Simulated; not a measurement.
# Zr with a Zr vacancy: spectral function in the small cell's zone

Wanted: the spectral function A(k,E) of Zr with a Zr vacancy along the parent's path.

Calculated with an electronic-structure code; DFT, LDA, plane-wave PAW, default files, scalar-relativistic.

### 1. The host crystal

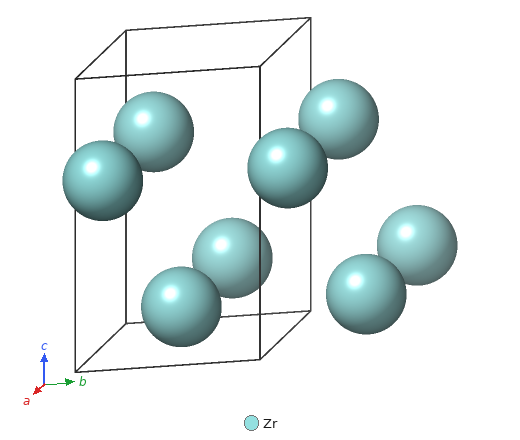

The starting structure, seen slightly off an axis (zirconium light teal). 2×2×1 cells are drawn.

### 2. The host crystal

The perfect host is the reference for the supercell.

input.yaml reads:

```yaml
crystal:
  lattice:
    - [3.232, 0.0, 0.0]
    - [-1.616, 2.798994105, 0.0]
    - [0.0, 0.0, 5.147]
  atoms:
    - { symbol: Zr, position: [0.6666666667, 0.3333333333, 0.75] }
    - { symbol: Zr, position: [0.3333333333, 0.6666666667, 0.25] }
kpoints:
  mp_grid: { grid: [12, 12, 6] }
scf:
  occupations: { method: fermi_dirac, width: 0.05 }
  n_extra_bands: 4
hamiltonian:
  xc: lda
  pseudopotentials: { kind: paw }
output:
  forces: true
  stress: true
```

Command:

```
$ dft run input.yaml --threads 2 --pin off --max-ram 6144MiB --backend cpu --events-out ev --progress --plain --runs-dir out
```

Numbers of over 12 decimals in the logs are rounded to 6 here.

The program printed:

```text
scf.n_extra_bands = 4 over 12 filled bands (N_el = 24.0): the run solves 16 bands
Engine: dft, aarch64-unknown-linux-gnu
Pseudopotentials: kind: paw
Pseudopotential: Zr, paw, valence charge 12, recommended cutoff 420 eV (normal), Zr.paw
Functional definition: SPW92
  exchange = slater_x
  correlation = pw_c
Crystal: 2 atoms, lattice volume = 46.562 Å³
Basis set: ecut = 420 eV, 929 PW (Γ)
Bands: 16, of which v1, the nominal top of the filled ones, is band 12 counted from 1 (11 counted from 0)
Symmetry: 24 space group operations
Space group: P63/mmc (ITA 194), of the structure as read, at distance tolerance 3.6e-5 Å
k-points: 76 of 864
Non-local potential: Zr, projectors of the file, l = 0: 3, l = 1: 2, l = 2: 2, l = 3: 2
PAW form: soft (Blöchl's): semilocal exchange-correlation on the pseudo side does not see the compensation charge
PAW frozen core: Zr, regenerated for the run's functional, and the local potential with it (the file was generated under x = pbe(κ = 0.804, μ = 0.219515), c = pbe(β = 0.066725))
PAW one-centre angular grid: Zr, 590 points (default); XC on 64 Gauss nodes
Initial density: superposition of atomic densities (neutral atoms: chi_scale 0, normalization atom), corrected by the library's trained network
Initial wavefunctions: pseudopotential atomic-orbital guess
Functional: x = slater, c = lda
SCF iter   1: F=—  HF=-8154.874238 eV  |F-HF|=—  |Δ(HF+E_count)|=         —  Δρ=5.57e-3  dr2=4.41e-3  ethr=1.77e-3  ⟨swp⟩=4.8  Hψ=5188  notcnv=0
preconditioner: auto → Kerker (q_TF=auto, 2.443 Å⁻¹)  [metal: Δε(μ)=0.007 eV  Ē_g=3.116 eV  σ=0.050 eV  W_gap=0.03  n_scr=10 (ndim 8)  ℏωp=15.4 eV  f_vac=0.000  D(μ)=2.20/eV (n_scr^D=22)]
SCF iter   2: F=—  HF=-8154.873169 eV  |F-HF|=—  |Δ(HF+E_count)|=   1.07e-3  Δρ=3.13e-3  dr2=1.47e-3  ethr=1.84e-5  ⟨swp⟩=1.9  Hψ=2540  notcnv=0
SCF iter   3: F=—  HF=-8154.873166 eV  |F-HF|=—  |Δ(HF+E_count)|=   2.78e-6  Δρ=3.57e-4  dr2=2.96e-5  ethr=6.11e-6  ⟨swp⟩=2.2  Hψ=2040  notcnv=0
SCF iter   4: F=—  HF=-8154.873161 eV  |F-HF|=—  |Δ(HF+E_count)|=   5.43e-6  Δρ=9.00e-5  dr2=3.22e-6  ethr=1.23e-7  ⟨swp⟩=2.6  Hψ=2227  notcnv=0
SCF iter   5: F=—  HF=-8154.873161 eV  |F-HF|=—  |Δ(HF+E_count)|=   4.86e-8  Δρ=2.80e-5  dr2=3.24e-7  ethr=1.34e-8  ⟨swp⟩=1.4  Hψ=1274  notcnv=0
SCF iter   6: F=-8154.873161 eV  HF=-8154.873161 eV  |F-HF|=7.71e-9  |Δ(HF+E_count)|=   9.21e-8  Δρ=6.92e-6  dr2=1.25e-8  ethr=4.17e-10  ⟨swp⟩=4.0  Hψ=3712  notcnv=0
SCF 1 converged in 6 iterations: F = -8154.873161 eV  dr2 = 1.25e-8
  greatest PAW one-centre occupation: 0.998 electrons in one spin orbital (limit 2), on the Zr atom at site 1 (counted from 0), in its partial waves of l = 0
SCF converged after 6 iterations
Free energy (F): -8154.873161 eV
Harris-Foulkes:  -8154.873161 eV  (|F-HF|=7.71e-9)
Internal energy: -8154.854760 eV  (E = F + TS)
E sigma→0 (E₀):  -8154.863960 eV
Entropy (-TS):   -0.018401 eV (-9.200 meV/atom)
Fermi energy:    13.726537 eV
--- Per-component energies (eV) ---
  E_band       = -198.724735
  E_kinetic    = 665.577681
  E_local      = -1263.697232  (includes V_loc(G=0)·N_el)
  E_nonlocal   = 169.660056
  E_hartree    = 388.744160
  E_xc         = -320.069751
  E_vxc        = -380.072390  (∫ρ·V_xc dr)
  E_paw        = -5698.664623  (= ΣΔE_a)
  E_vpaw       = -167.678376  (= ΣTr[D̂ρ^β])
  E_aug_tail   = 0.000046  (compensation charges beyond the density's cutoff)
  E_ewald      = -2097.145899
  E_core_change = 0.740802  (= ΣΔE_core)
  E_smearing   = -0.018401  (= −TS)
  E_closure    = 0.000000  (closes the sum)
  Σ components = -8154.873161   (vs F -8154.873161, Δ=0.00e0)
--- Forces (eV/Å), atoms counted from 1 ---
  atom   1  Zr     0.00000000    -0.00000000     0.00000000
  atom   2  Zr     0.00000000     0.00000000     0.00000000
  max |Σ_I F_I| component: 6.94e-18 eV/Å
--- Stress (GPa, compression-positive) ---
       -6.169125       0.000000       0.000000
       -0.000000      -6.169125       0.000000
        0.000000       0.000000      -5.823011
  P = ⅓ Tr σ = -6.0538 GPa (-60.538 kbar)
```

Wall time 1.5 s (2 threads of Arm Neoverse V1, shared host); peak memory 0.33 GiB.

This step gave:

| Property | Result |
| --- | --- |
| free energy | -8154.8732 eV |
| energy at zero smearing | -8154.8640 eV |
| smearing term TS | 0.01840 eV |
| Fermi energy | 13.73 eV |
| symmetry operations | 24 |
| pressure | -6.054 GPa |

At this lattice the functional leaves a pressure of -6.1 GPa, which narrows the bands against the functional's own equilibrium.

The run ends at a pressure of -6.05 GPa.

### 3. Relaxation

System of this step: Zr. The cell holds 15 atoms: 15 Zr. Its edges and angles: a = 7.605 Å, b = 7.605 Å, c = 8.263 Å, α = 114.9°, β = 65.1°, γ = 85.2°. It derives from Zr. How the cell was made: vacancy; removed: Zr. Nearest the centre at fractional (0.458, 0.208, 0.000): Zr7 at 3.18 Å, Zr6 at 3.18 Å, Zr3 at 3.18 Å, Zr8 at 3.18 Å, Zr4 at 3.18 Å, Zr5 at 3.18 Å, Zr12 at 3.23 Å, Zr9 at 3.23 Å.

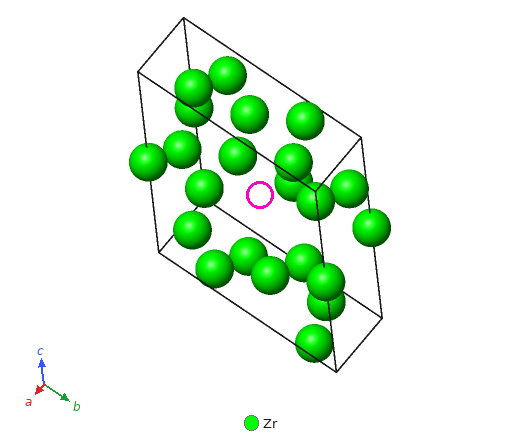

The cell of this step (zirconium green). A ring marks the centre wherever it is empty. Some periodic images of atoms are drawn too.

Atoms near a foreign or missing neighbour move off the ideal sites, so they are relaxed first.

input.yaml reads:

```yaml
crystal:
  lattice:
    - [-4.848, 2.798994105, 5.147]
    - [-4.848, 2.798994105, -5.147]
    - [-3.232, -5.59798821, 5.147]
  atoms:
    - { symbol: Zr, position: [0.2916666666, 0.0416666666, 0.5] }
    - { symbol: Zr, position: [0.7916666666, 0.5416666667, 0.5] }
    - { symbol: Zr, position: [0.6666666667, 0.1666666667, 0.25] }
    - { symbol: Zr, position: [0.1666666666, 0.6666666667, 0.25] }
    - { symbol: Zr, position: [0.0416666666, 0.2916666667, 0.0] }
    - { symbol: Zr, position: [0.5416666666, 0.7916666667, 0.0] }
    - { symbol: Zr, position: [0.9166666666, 0.9166666667, 0.75] }
    - { symbol: Zr, position: [0.4166666666, 0.4166666666, 0.75] }
    - { symbol: Zr, position: [0.2083333334, 0.4583333333, 0.5] }
    - { symbol: Zr, position: [0.7083333334, 0.9583333334, 0.5] }
    - { symbol: Zr, position: [0.5833333333, 0.5833333334, 0.25] }
    - { symbol: Zr, position: [0.0833333334, 0.0833333334, 0.25] }
    - { symbol: Zr, position: [0.9583333334, 0.7083333333, 0.0] }
    - { symbol: Zr, position: [0.8333333333, 0.3333333334, 0.75] }
    - { symbol: Zr, position: [0.3333333334, 0.8333333333, 0.75] }
kpoints:
  mp_grid: { grid: [6, 6, 6] }
scf:
  occupations: { method: fermi_dirac, width: 0.05 }
  n_extra_bands: 17
hamiltonian:
  xc: lda
  pseudopotentials: { kind: paw }
output:
  forces: true
relax:
  f_tol: 0.04
  max_steps: 40
```

The program printed:

```text
[...]
Crystal: 15 atoms, lattice volume = 372.492 Å³
Basis set: ecut = 420 eV, 7295 PW (Γ)
Bands: 107, of which v1, the nominal top of the filled ones, is band 90 counted from 1 (89 counted from 0)
Symmetry: 4 space group operations
[...]
k-points: 46 of 216 (time reversal used)
[...]
SCF iter   1: F=—  HF=-61158.986705 eV  |F-HF|=—  |Δ(HF+E_count)|=         —  Δρ=6.80e-3  dr2=2.39e-1  ethr=1.77e-3  ⟨swp⟩=6.8  Hψ=19856  notcnv=0
[...]
SCF iter   6: F=-61158.963493 eV  HF=-61158.963509 eV  |F-HF|=1.60e-5  |Δ(HF+E_count)|=   6.34e-6  Δρ=5.19e-5  dr2=3.27e-5  ethr=2.22e-8  ⟨swp⟩=2.9  Hψ=15683  notcnv=0
SCF 1 converged in 6 iterations: F = -61158.963493 eV  dr2 = 3.27e-5
[...]
relax step   1: F+E_penalty+E_count = -61158.96349287 eV  Δ(F+E_penalty+E_count) = +0.000e0 eV  max|allowed force component| = 2.790e-1 eV/Å  Δτ_max = 0.0000 Å  (6 SCF iters, dr2 threshold 4.00e-5 eV, accepted)
[...]
iter 1 solved again at ethr=1.43e-4 eV; its pass at ethr=3.10e-3 eV (dr2=2.58e-1 eV) is discarded
[...]
SCF iter   8: F=-61158.992416 eV  HF=-61158.992416 eV  |F-HF|=3.91e-7  |Δ(HF+E_count)|=   5.00e-7  Δρ=7.49e-6  dr2=6.57e-7  ethr=2.70e-9  ⟨swp⟩=3.3  Hψ=10799  notcnv=0
SCF 2 converged in 8 iterations: F = -61158.992416 eV  dr2 = 6.57e-7
relax step   2: F+E_penalty+E_count = -61158.99241565 eV  Δ(F+E_penalty+E_count) = -2.892e-2 eV  max|allowed force component| = 1.089e-1 eV/Å  Δτ_max = 0.0813 Å  (8 SCF iters, dr2 threshold 4.86e-6 eV, accepted)
SCF iter   1: F=—  HF=-61159.001704 eV  |F-HF|=—  |Δ(HF+E_count)|=         —  Δρ=1.18e-3  dr2=1.79e-2  ethr=1.20e-4  ⟨swp⟩=3.1  Hψ=8503  notcnv=0
[...]
SCF iter   8: F=-61158.998860 eV  HF=-61158.998860 eV  |F-HF|=1.74e-8  |Δ(HF+E_count)|=   1.90e-8  Δρ=1.49e-6  dr2=2.94e-8  ethr=5.56e-11  ⟨swp⟩=4.0  Hψ=11203  notcnv=0
SCF 3 converged in 8 iterations: F = -61158.998860 eV  dr2 = 2.94e-8
relax step   3: F+E_penalty+E_count = -61158.99885980 eV  Δ(F+E_penalty+E_count) = -6.444e-3 eV  max|allowed force component| = 1.197e-2 eV/Å  Δτ_max = 0.0173 Å  (8 SCF iters, accepted)
SCF converged after 8 iterations
Free energy (F): -61158.998860 eV
[...]
Internal energy: -61158.862418 eV  (E = F + TS)
E sigma→0 (E₀):  -61158.930639 eV
Entropy (-TS):   -0.136442 eV (-9.096 meV/atom)
Fermi energy:    12.549022 eV
[...]
--- Forces (eV/Å), atoms counted from 1 ---
  atom   1  Zr    -0.00990888     0.00572090    -0.00000000
  atom   2  Zr    -0.00990888     0.00572090    -0.00000000
  atom   3  Zr    -0.00002341     0.00120846     0.00076766
  atom   4  Zr    -0.00002341     0.00120846    -0.00076766
  atom   5  Zr    -0.00555514     0.00320726     0.00628835
  atom   6  Zr    -0.00555514     0.00320726    -0.00628835
  atom   7  Zr    -0.00105826    -0.00058396     0.00076766
  atom   8  Zr    -0.00105826    -0.00058396    -0.00076766
  atom   9  Zr     0.00389963    -0.00013055     0.00000000
  atom  10  Zr     0.00206287    -0.00331191     0.00000000
  atom  11  Zr     0.01063005    -0.00768689     0.00000000
  atom  12  Zr     0.00423120    -0.00990563     0.00000000
  atom  13  Zr    -0.01040286     0.00600609     0.00000000
  atom  14  Zr     0.01197207    -0.00536245     0.00000000
  atom  15  Zr     0.01069413     0.00128849     0.00000000
  max |Σ_I F_I| component: 4.29e-6 eV/Å
--- Relaxed structure (3 steps of the walk, 3 accepted, 0 SCFs on fresh bases) ---
  F+E_penalty+E_count = -61158.99885980 eV   max|allowed force component| = 1.197e-2 eV/Å
  atoms:
    - { symbol: Zr, position: [0.291937, 0.041937, 0.5] }
    - { symbol: Zr, position: [0.791937, 0.541937, 0.500000] }
    - { symbol: Zr, position: [0.668038, 0.166579, 0.251419] }
    - { symbol: Zr, position: [0.165160, 0.669457, 0.251419] }
    - { symbol: Zr, position: [0.045667, 0.288016, 0.0] }
    - { symbol: Zr, position: [0.538016, 0.795667, 0.0] }
    - { symbol: Zr, position: [0.919457, 0.915160, 0.748581] }
    - { symbol: Zr, position: [0.416579, 0.418038, 0.748581] }
    - { symbol: Zr, position: [0.206420, 0.455910, 0.499489] }
    - { symbol: Zr, position: [0.705910, 0.956420, 0.500511] }
    - { symbol: Zr, position: [0.591343, 0.583138, 0.241795] }
    - { symbol: Zr, position: [0.076837, 0.084343, 0.257506] }
    - { symbol: Zr, position: [0.956886, 0.706886, 1.1102230246251565e-16] }
    - { symbol: Zr, position: [0.833138, 0.341343, 0.758205] }
    - { symbol: Zr, position: [0.334343, 0.826837, 0.742494] }
```

It took 5 min on 2 threads; peak memory 1.5 GiB.

Relaxation path:

```
step  energy less that of the first step (eV)  largest force component (eV/Å)
   1                                   0.0000                          0.2790
   2                                  -0.0289                          0.1089
   3                                  -0.0354                          0.0120
```

Forces are held to the 4 operations that the run works with; a distortion that breaks them can't arise in this run.

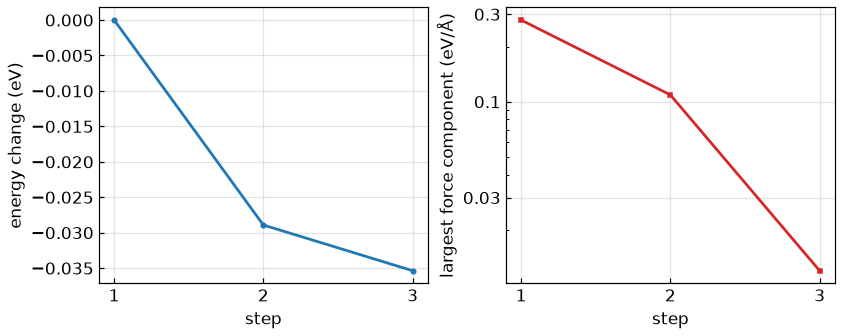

Energy and largest force along the relaxation.

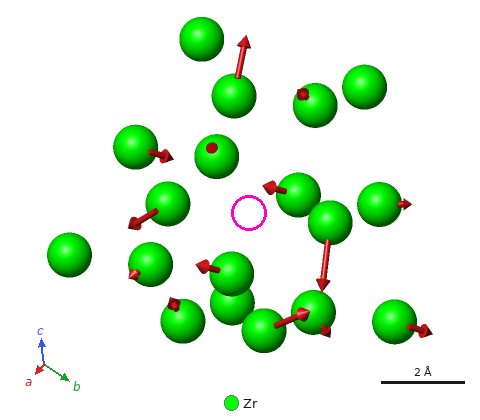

Displacements in the relaxation near the centre, exaggerated; the longest in the cell stands for 0.07 Å. A ring marks the centre wherever it is empty.

The atoms that moved most (Å):

```
atom      dx      dy      dz  length
Zr14  -0.064  -0.024   0.000   0.069
Zr11  -0.011   0.068   0.000   0.069
Zr12   0.002  -0.057   0.000   0.057
Zr15   0.051   0.027   0.000   0.057
 Zr5  -0.002   0.001   0.039   0.039
 Zr6  -0.002   0.001  -0.039   0.039
Zr10   0.019  -0.015   0.000   0.024
 Zr9   0.023  -0.009   0.000   0.024
```

Final coordinates:

```cif
data_structure
_symmetry_space_group_name_H-M 'P 1'
_symmetry_Int_Tables_number 1
_cell_length_a 7.6045
_cell_length_b 7.6045
_cell_length_c 8.2629
_cell_angle_alpha 114.936
_cell_angle_beta 65.064
_cell_angle_gamma 85.193
_cell_volume 372.49
loop_
_atom_site_label
_atom_site_type_symbol
_atom_site_fract_x
_atom_site_fract_y
_atom_site_fract_z
_atom_site_occupancy
Zr1 Zr 0.29194 0.04194 0.50000 1
Zr2 Zr 0.79194 0.54194 0.50000 1
Zr3 Zr 0.66804 0.16658 0.25142 1
Zr4 Zr 0.16516 0.66946 0.25142 1
Zr5 Zr 0.04567 0.28802 0.00000 1
Zr6 Zr 0.53802 0.79567 0.00000 1
Zr7 Zr 0.91946 0.91516 0.74858 1
Zr8 Zr 0.41658 0.41804 0.74858 1
Zr9 Zr 0.20642 0.45591 0.49949 1
Zr10 Zr 0.70591 0.95642 0.50051 1
Zr11 Zr 0.59134 0.58314 0.24179 1
Zr12 Zr 0.07684 0.08434 0.25751 1
Zr13 Zr 0.95689 0.70689 0.00000 1
Zr14 Zr 0.83314 0.34134 0.75821 1
Zr15 Zr 0.33434 0.82684 0.74249 1
```

This step gave:

- free energy: -61158.9989 eV
- energy at zero smearing: -61158.9306 eV
- smearing term TS: 0.1364 eV
- Fermi energy: 12.55 eV
- symmetry operations: 4

The relaxation ends 2.4 meV an atom lower, with a largest force component of 0.012 eV/Å.

### 4. Unfolding onto the small cell

The supercell folds the bands of 8 small cells together. Projecting each state on the small cell's wave vectors undoes that and gives the initial-state part of what angle-resolved photoemission maps, without matrix elements.

input.yaml reads:

```yaml
crystal:
  lattice:
    - [-4.848, 2.798994105, 5.147]
    - [-4.848, 2.798994105, -5.147]
    - [-3.232, -5.59798821, 5.147]
  atoms:
    - { symbol: Zr, position: [0.2919365027, 0.0419365027, 0.5] }
    - { symbol: Zr, position: [0.7919365027, 0.5419365027, 0.5] }
    - { symbol: Zr, position: [0.6680379023, 0.1665789644, 0.2514186879] }
    - { symbol: Zr, position: [0.1651602765, 0.6694565901, 0.2514186879] }
    - { symbol: Zr, position: [0.0456667372, 0.2880164465, 0.0] }
    - { symbol: Zr, position: [0.5380164465, 0.7956667372, 0.0] }
    - { symbol: Zr, position: [0.9194565901, 0.9151602765, 0.7485813121] }
    - { symbol: Zr, position: [0.4165789644, 0.4180379023, 0.7485813121] }
    - { symbol: Zr, position: [0.2064203983, 0.4559098206, 0.4994894223] }
    - { symbol: Zr, position: [0.7059098206, 0.9564203983, 0.5005105777] }
    - { symbol: Zr, position: [0.59134307, 0.5831380084, 0.2417949384] }
    - { symbol: Zr, position: [0.0768369607, 0.0843428446, 0.2575058839] }
    - { symbol: Zr, position: [0.9568856418, 0.7068856418, 0.0] }
    - { symbol: Zr, position: [0.8331380084, 0.34134307, 0.7582050616] }
    - { symbol: Zr, position: [0.3343428446, 0.8268369607, 0.7424941161] }
kpoints:
  mp_grid: { grid: [6, 6, 6] }
scf:
  occupations: { method: fermi_dirac, width: 0.05 }
  n_extra_bands: 19
hamiltonian:
  xc: lda
  pseudopotentials: { kind: paw }
output:
  forces: true
  stress: true
  dos:
    projected: true
    de: 0.05
    e_range: [-30, 12]
    method: { smearing: { sigma: 0.1, scheme: gaussian } }
  eigenstates:
    kpoints:
      - [0.0, 0.0, 0.0]
      - [-0.05, -0.05, -0.1]
      - [-0.1, -0.1, -0.2]
      - [-0.15, -0.15, -0.3]
      - [-0.2, -0.2, -0.4]
      - [-0.25, -0.25, -0.5]
      # [... 38 more points ...]
      - [0.41666667, 0.41666667, 0.22222333]
      - [0.5, -0.5, 0.166668]
    e_range: [-9.0, 4.0]
    unfold: { supercell_matrix: [[-1, 1, 1], [-1, 1, -1], [-2, -2, 1]] }
```

The program printed:

```text
[...]
Crystal: 15 atoms, lattice volume = 372.492 Å³
Basis set: ecut = 420 eV, 7295 PW (Γ)
Bands: 109, of which v1, the nominal top of the filled ones, is band 90 counted from 1 (89 counted from 0)
Symmetry: 4 space group operations
[...]
k-points: 46 of 216 (time reversal used)
[...]
SCF iter   1: F=—  HF=-61159.021030 eV  |F-HF|=—  |Δ(HF+E_count)|=         —  Δρ=6.72e-3  dr2=2.27e-1  ethr=1.77e-3  ⟨swp⟩=7.0  Hψ=20225  notcnv=0
[...]
SCF iter  10: F=-61158.998860 eV  HF=-61158.998860 eV  |F-HF|=5.23e-8  |Δ(HF+E_count)|=   2.45e-8  Δρ=1.94e-6  dr2=5.94e-8  ethr=5.56e-11  ⟨swp⟩=5.8  Hψ=15726  notcnv=0
the search or the solves at the SCF's close seem to have found levels that the self-consistency loop had missed (the run counts 1). By its estimate they hold under 1e-12 electrons; where the run keeps them, the occupations were computed again with them
SCF 1 converged in 10 iterations: F = -61158.998860 eV  dr2 = 5.94e-8
[...]
NSCF: frozen V_eff on 46 k-points
SCF converged after 10 iterations
Free energy (F): -61158.998860 eV
[...]
Internal energy: -61158.862418 eV  (E = F + TS)
E sigma→0 (E₀):  -61158.930639 eV
Entropy (-TS):   -0.136442 eV (-9.096 meV/atom)
Fermi energy:    12.549010 eV
[...]
--- Forces (eV/Å), atoms counted from 1 ---
  atom   1  Zr    -0.00988472     0.00570695     0.00000000
  atom   2  Zr    -0.00988472     0.00570695     0.00000000
  atom   3  Zr    -0.00007992     0.00117556     0.00080186
  atom   4  Zr    -0.00007992     0.00117556    -0.00080186
  atom   5  Zr    -0.00552490     0.00318980     0.00632091
  atom   6  Zr    -0.00552490     0.00318980    -0.00632091
  atom   7  Zr    -0.00105802    -0.00051857     0.00080186
  atom   8  Zr    -0.00105802    -0.00051857    -0.00080186
  atom   9  Zr     0.00396637    -0.00018971     0.00000000
  atom  10  Zr     0.00214747    -0.00334012     0.00000000
  atom  11  Zr     0.01051033    -0.00773524     0.00000000
  atom  12  Zr     0.00417450    -0.00991622    -0.00000000
  atom  13  Zr    -0.01039776     0.00600315     0.00000000
  atom  14  Zr     0.01195407    -0.00523459     0.00000000
  atom  15  Zr     0.01067495     0.00134288    -0.00000000
  max |Σ_I F_I| component: 6.52e-5 eV/Å
--- Stress (GPa, compression-positive) ---
       -7.676876       0.044888       0.000000
        0.044888      -7.625044       0.000000
        0.000000       0.000000      -7.254350
  P = ⅓ Tr σ = -7.5188 GPa (-75.188 kbar)
--- Band table (eV; the first three rows and the last of 46) ---
  k-point 0: bands = [... 86 lower, 12.1041, 12.4958, 12.5321, 12.6110, 12.8168, 12.8500, 12.9057, 12.9131, ... 15 higher]
  k-point 1: bands = [... 86 lower, 12.0749, 12.3236, 12.4919, 12.5553, 12.7519, 12.7672, 12.9099, 13.0023, ... 15 higher]
  k-point 2: bands = [... 86 lower, 12.0627, 12.2178, 12.2751, 12.5330, 12.8944, 12.9058, 12.9221, 12.9358, ... 15 higher]
  k-point 45: bands = [... 86 lower, 12.0764, 12.1317, 12.4582, 12.4630, 12.6318, 12.6701, 12.7794, 12.7819, ... 15 higher]
```

Elapsed: 6 min, on 2 threads; peak memory 2 GiB.

This step gave:

| Item | Value |
| --- | --- |
| pressure | -7.519 GPa |
| zero of energy | Fermi level |
| share of occupied states in no projected shell | 0.0064 of the occupied states in the window |
| DOS at the Fermi level | 16.59 states/eV/cell |

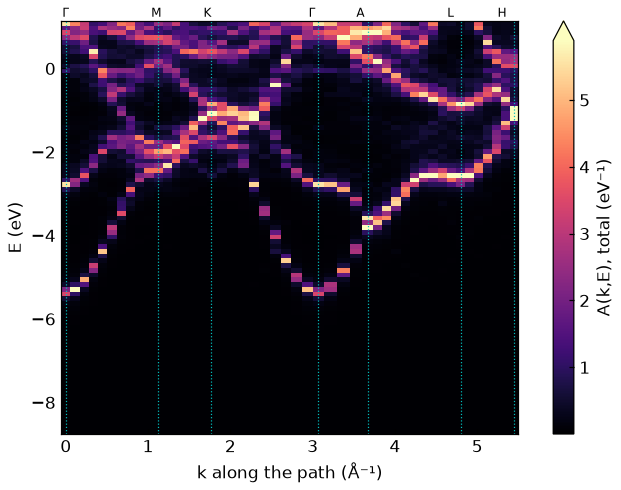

A(k,E), total over k along the path and E. Zero: Fermi level.

(Continued in part 2 of 2.)

[Logs are printed without paths, hosts, clocks, repeated set-up lines and the standing remarks that a program may print on its own settings, such as how far it seeks lower states.]

[Hosts, paths, dates, database ids (printed as entryN), source tags and the programs' standing remarks are cut or masked in the printed files.]

[Maps of the electrostatic potential energy from the program leave out the sawtooth potential of an applied field or a dipole correction, so their vacuum need not be flat; work functions include it.]
